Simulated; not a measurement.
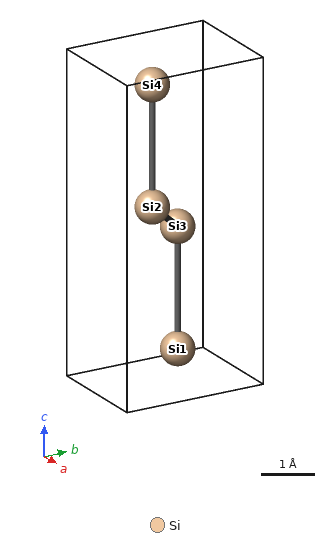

Figure 1. The structure as given in the input (ball-and-stick view of the cell of the calculation, seen slightly off an axis; atoms are numbered from 1 in the order of the input). An atom can appear more than once, as a periodic image. Near neighbours in the periodic cell (some may lie outside the picture): Si has 4 Si at 2.35 to 2.36 Å.

Si: phonon calculation

System: Si (P6₃/mmc, 4 atoms in the cell).
Method: DFT, PBEsol, PAW with the program's default frozen-core files, scalar-relativistic; harmonic phonons by finite displacements, no spin polarisation.

The structure derives from a Materials Project entry. It belongs to a series of runs on one base structure; here: PAW files in place of LAPW. Figures and captions count atoms from 1; the log counts them from 0 in places.

### The input
```yaml
crystal:
  lattice:
    - [3.82492661611, 0.0, 0.0]
    - [-1.91246330806, 3.31248361716, 0.0]
    - [0.0, 0.0, 6.32344578972]
  atoms:
    - { symbol: Si, position: [0.333333333333, 0.666666666667, 0.063010718301] }
    - { symbol: Si, position: [0.666666666667, 0.333333333333, 0.563010718301] }
    - { symbol: Si, position: [0.333333333333, 0.666666666667, 0.436989281699] }
    - { symbol: Si, position: [0.666666666667, 0.333333333333, 0.936989281699] }
kpoints:
  mp_grid: { grid: [10, 10, 6] }
scf:
  occupations: { method: fixed }
hamiltonian:
  xc: pbesol
  pseudopotentials: { kind: paw }
phonons:
  supercell: [1, 1, 1]
```

Hardware: 1 thread of Intel Xeon @ 2.50GHz (Skylake/Cascade Lake), 16 GiB of memory available, shared host.

Launched with:
```bash
dft run input.yaml --threads 1 --pin off --max-ram 3072MiB --backend cpu --events-out ev --progress --plain --runs-dir out
```

### What the program printed
```
Engine: dft, x86_64-unknown-linux-gnu
Pseudopotentials: kind: paw
Pseudopotential: Si, paw, valence charge 4, recommended cutoff 420 eV (normal), Si.paw
Functional definition: PBEsol
  exchange = pbesol_x
  correlation = pbesol_c
Crystal: 4 atoms, lattice volume = 80.118 Å³
Basis set: ecut = 420 eV, 1581 PW (Γ), exchange–correlation on 54×54×90 points (8 copies of the dense FFT grid, shifted against one another)
Bands: 12, of which v1, the nominal top of the filled ones, is band 8 counted from 1 (7 counted from 0)
Symmetry: 24 space group operations
k-points: 56 of 600
Non-local potential: Si, projectors of the file, l = 0: 2, l = 1: 2, l = 2: 2
PAW form: soft (Blöchl's): semilocal exchange-correlation on the pseudo side does not see the compensation charge
PAW frozen core: Si, regenerated for the run's functional, and the local potential with it (the file was generated under x = pbe(κ = 0.804, μ = 0.2195149727645171), c = pbe(β = 0.06672455060314922))
PAW one-centre angular grid: Si, 110 points (default); XC on 64 Gauss nodes
Initial density: superposition of atomic densities (neutral atoms: chi_scale 0, normalization atom), corrected by the library's trained network
Initial wavefunctions: pseudopotential atomic-orbital guess
Functional: x = pbesol(κ = 0.804, μ = 0.12345679012345678), c = pbesol(β = 0.046)
SCF iter   1: F=—  HF=-2485.932163 eV  |F-HF|=—  |Δ(HF+E_count)|=         —  Δρ=2.64e-3  dr2=6.67e-3  ethr=1.77e-3  ⟨swp⟩=4.3  Hψ=3936  notcnv=0  defer=101
preconditioner: auto → none  [insulator: Δε(μ)=0.273 eV  Ē_g=7.816 eV  n_scr=10 (ndim 8)  ℏωp=16.6 eV  f_vac=0.000  ε∞_Penn≈5.5]
SCF iter   2: F=—  HF=-2485.931280 eV  |F-HF|=—  |Δ(HF+E_count)|=   8.83e-4  Δρ=1.01e-3  dr2=7.68e-4  ethr=4.17e-5  ⟨swp⟩=2.6  Hψ=1624  notcnv=0  defer=110
SCF iter   3: F=—  HF=-2485.931296 eV  |F-HF|=—  |Δ(HF+E_count)|=   1.63e-5  Δρ=1.68e-4  dr2=1.21e-5  ethr=4.80e-6  ⟨swp⟩=3.0  Hψ=1233  notcnv=0  defer=109
SCF iter   4: F=—  HF=-2485.931323 eV  |F-HF|=—  |Δ(HF+E_count)|=   2.69e-5  Δρ=1.32e-5  dr2=1.02e-7  ethr=7.54e-8  ⟨swp⟩=2.5  Hψ=1095  notcnv=0  defer=65
SCF iter   5: F=—  HF=-2485.931325 eV  |F-HF|=—  |Δ(HF+E_count)|=   1.94e-6  Δρ=3.53e-6  dr2=5.37e-9  ethr=6.40e-10  ⟨swp⟩=2.5  Hψ=1133  notcnv=0  defer=1
SCF iter   6: F=—  HF=-2485.931325 eV  |F-HF|=—  |Δ(HF+E_count)|=   2.90e-9  Δρ=6.20e-7  dr2=2.76e-10  ethr=3.36e-11  ⟨swp⟩=2.6  Hψ=1136  notcnv=0  defer=1
SCF iter   7: F=-2485.931325 eV  HF=-2485.931325 eV  |F-HF|=4.55e-13  |Δ(HF+E_count)|=  9.23e-11  Δρ=9.18e-8  dr2=4.73e-12  ethr=1.00e-12  ⟨swp⟩=6.1  Hψ=3663  notcnv=0
SCF 1 converged in 7 iterations: F = -2485.931325 eV  dr2 = 4.73e-12
  greatest PAW one-centre occupation: 0.637 electrons in one spin orbital (limit 2), on the Si atom at site 3 (counted from 0), in its partial waves of l = 0
Symmetry: 2 space group operations
k-points: 172 of 600 (time reversal used)
Initial density: handed on by an earlier stage of this run
Initial wavefunctions: those handed on with the density
iter 1 solved again at ethr=4.85e-8 eV; its pass at ethr=3.10e-3 eV (dr2=7.77e-6 eV) is discarded
SCF iter   1: F=—  HF=-2485.931264 eV  |F-HF|=—  |Δ(HF+E_count)|=         —  Δρ=1.12e-4  dr2=9.59e-6  ethr=4.85e-8  ⟨swp⟩=2.7  Hψ=12704  notcnv=0  defer=230
preconditioner: auto → none  [insulator: Δε(μ)=0.287 eV  Ē_g=7.825 eV  n_scr=10 (ndim 8)  ℏωp=16.6 eV  f_vac=0.000  ε∞_Penn≈5.5]
SCF iter   2: F=—  HF=-2485.931279 eV  |F-HF|=—  |Δ(HF+E_count)|=   1.45e-5  Δρ=5.18e-5  dr2=3.74e-6  ethr=4.85e-8  ⟨swp⟩=2.0  Hψ=2920  notcnv=0  defer=175
SCF iter   3: F=—  HF=-2485.931279 eV  |F-HF|=—  |Δ(HF+E_count)|=   1.71e-7  Δρ=3.15e-5  dr2=1.60e-6  ethr=2.33e-8  ⟨swp⟩=2.0  Hψ=2884  notcnv=0  defer=30
SCF iter   4: F=—  HF=-2485.931278 eV  |F-HF|=—  |Δ(HF+E_count)|=   4.68e-7  Δρ=5.68e-6  dr2=2.22e-8  ethr=9.99e-9  ⟨swp⟩=2.0  Hψ=2835  notcnv=0  defer=5
SCF iter   5: F=—  HF=-2485.931278 eV  |F-HF|=—  |Δ(HF+E_count)|=   1.64e-9  Δρ=1.34e-6  dr2=2.07e-9  ethr=1.39e-10  ⟨swp⟩=2.1  Hψ=3121  notcnv=0  defer=5
SCF iter   6: F=—  HF=-2485.931278 eV  |F-HF|=—  |Δ(HF+E_count)|=  3.12e-10  Δρ=4.99e-7  dr2=1.17e-10  ethr=1.30e-11  ⟨swp⟩=2.0  Hψ=2864  notcnv=0  defer=5
SCF iter   7: F=-2485.931278 eV  HF=-2485.931278 eV  |F-HF|=4.55e-13  |Δ(HF+E_count)|=  1.86e-11  Δρ=6.87e-8  dr2=3.06e-12  ethr=1.00e-12  ⟨swp⟩=4.0  Hψ=10045  notcnv=0
SCF 2 converged in 7 iterations: F = -2485.931278 eV  dr2 = 3.06e-12
  greatest PAW one-centre occupation: 0.637 electrons in one spin orbital (limit 2), on the Si atom at site 2 (counted from 0), in its partial waves of l = 0
iter 1 solved again at ethr=2.90e-12 eV; its pass at ethr=3.10e-3 eV (dr2=4.64e-10 eV) is discarded
SCF iter   1: F=—  HF=-2485.931271 eV  |F-HF|=—  |Δ(HF+E_count)|=         —  Δρ=1.29e-6  dr2=5.95e-10  ethr=2.90e-12  ⟨swp⟩=3.1  Hψ=13151  notcnv=0  defer=204
preconditioner: auto → none  [insulator: Δε(μ)=0.289 eV  Ē_g=7.825 eV  n_scr=10 (ndim 8)  ℏωp=16.6 eV  f_vac=0.000  ε∞_Penn≈5.5]
SCF iter   2: F=—  HF=-2485.931288 eV  |F-HF|=—  |Δ(HF+E_count)|=   1.68e-5  Δρ=6.07e-7  dr2=2.20e-10  ethr=2.90e-12  ⟨swp⟩=3.0  Hψ=4683  notcnv=0  defer=204
SCF iter   3: F=—  HF=-2485.931288 eV  |F-HF|=—  |Δ(HF+E_count)|=  3.09e-11  Δρ=3.62e-7  dr2=3.98e-11  ethr=1.38e-12  ⟨swp⟩=2.1  Hψ=2707  notcnv=0  defer=204
SCF iter   4: F=—  HF=-2485.931288 eV  |F-HF|=—  |Δ(HF+E_count)|=  8.19e-12  Δρ=1.14e-7  dr2=1.00e-11  ethr=1.00e-12  ⟨swp⟩=1.0  Hψ=2064  notcnv=0  defer=204
SCF iter   5: F=-2485.931288 eV  HF=-2485.931288 eV  |F-HF|=3.18e-12  |Δ(HF+E_count)|=  4.55e-13  Δρ=2.56e-8  dr2=2.57e-12  ethr=1.00e-12  ⟨swp⟩=5.7  Hψ=8276  notcnv=0
SCF 3 converged in 5 iterations: F = -2485.931288 eV  dr2 = 2.57e-12
SCF converged after 7 iterations
Free energy (F): -2485.931325 eV
Harris-Foulkes:  -2485.931325 eV  (|F-HF|=4.55e-13)
Internal energy: -2485.931325 eV  (E = F + TS)
E sigma→0 (E₀):  -2485.931325 eV
Fermi energy:    6.436882 eV
--- Per-component energies (eV) ---
  E_band       = 17.479943
  E_kinetic    = 161.129410
  E_local      = -110.346238  (includes V_loc(G=0)·N_el)
  E_nonlocal   = 104.175498
  E_hartree    = 29.841851
  E_xc         = -218.684540
  E_vxc        = -187.284740  (∫ρ·V_xc dr)
  E_paw        = -1995.788202  (= ΣΔE_a)
  E_vpaw       = -9.877728  (= ΣTr[D̂ρ^β])
  E_aug_tail   = 0.000023  (compensation charges beyond the density's cutoff)
  E_ewald      = -456.385371
  E_core_change = 0.126243  (= ΣΔE_core)
  E_smearing   = -0.000000  (= −TS)
  E_closure    = 0.000000  (closes the sum)
  Σ components = -2485.931325   (vs F -2485.931325, Δ=0.00e0)
--- Forces (eV/Å), atoms counted from 1 ---
  atom   1  Si     0.00000000    -0.00000000    -0.00331898
  atom   2  Si     0.00000000     0.00000000    -0.00331898
  atom   3  Si    -0.00000000    -0.00000000     0.00331898
  atom   4  Si     0.00000000     0.00000000     0.00331898
  max |Σ_I F_I| component: 1.85e-17 eV/Å
--- Band table (eV; the first three rows and the last of 56) ---
  k-point 0: bands = ["-5.8225", "-3.5126", "-0.8497", "4.9027", "4.9027", "6.0779", "6.4369", "6.4369", "7.4029", "8.3850", "8.3850", "8.7312"]
  k-point 1: bands = ["-5.7321", "-3.8422", "-0.3504", "4.9728", "4.9728", "5.2114", "6.2668", "6.2668", "7.4941", "8.5360", "8.5360", "9.0371"]
  k-point 2: bands = ["-5.4638", "-4.4563", "0.7683", "3.6962", "5.1779", "5.1779", "5.8935", "5.8935", "7.7622", "8.6995", "8.8957", "8.8957"]
  k-point 55: bands = ["-2.4828", "-2.4828", "-0.8936", "-0.8936", "1.9864", "1.9864", "4.3776", "4.3776", "7.9408", "7.9408", "10.0329", "10.0329"]
--- Phonons: 2 displaced members + reference (amplitude 0.0025 Å, Σ member SCF iterations 12) ---
  symmetry images taken by strict's conditions (phonons.symmetry_images: auto; settled by no image being taken that strict refuses)
  ASR residual: 1.662e-4 → 0.000e0 eV/Å²; symmetrization residual: 1.243e-14 eV/Å²
  largest component of a force at the reference: 3.3e-3 eV/Å
  ASR residual per site (eV/Å²): 1.66e-4 1.66e-4 1.66e-4 1.66e-4
  Γ frequencies (cm⁻¹): 0.00 0.00 0.00 94.12 94.12 368.63 411.36 487.95 487.95 502.99 502.99 503.62
  density of states and harmonic sums: on the 19×19×10 q-mesh, interpolated from the force constants of a 1×1×1 supercell (no non-analytic term)
  largest difference from the sums on the solved wave vectors: F 2.17e-1 eV, S 4.75e-4 and C_V 2.58e-4 eV/K
  zero-point energy: 0.254577 eV/cell   skipped modes (ω ≤ 0): 3   left out of the sums: 6.93e-5 of the cell's modes: C_V's classical limit lies that fraction below 3 k_B per atom; for a crystal, a wire or a layer, F and S can be off by more, and a phonons.interpolated_qmesh denser along its periods is the remedy for the sampling
```

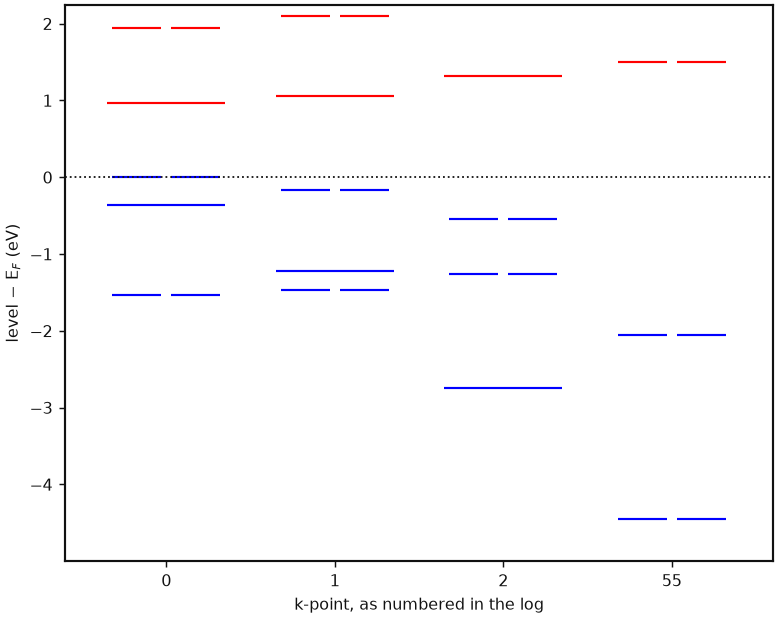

Figure 2. Kohn–Sham levels near the Fermi level (dotted) at the few k-points that the log prints; levels within 0.02 eV of each other stand side by side. Among these points the highest filled and lowest empty levels are 0.97 eV apart; the gap on the full mesh, 0.29 eV, has an edge at a point that isn't printed.

### Results in brief

- outcome: converged
- space group (tolerance 0.01 Å): P6₃/mmc (194)
- electrons treated: 16
- free energy: −2485.9313 eV
- Fermi energy: 6.437 eV
- gap on the k-point mesh: 0.29 eV
- largest force (length of the vector): 0.003 eV/Å
- wall time: 32 s
- peak memory: 0.56 GiB
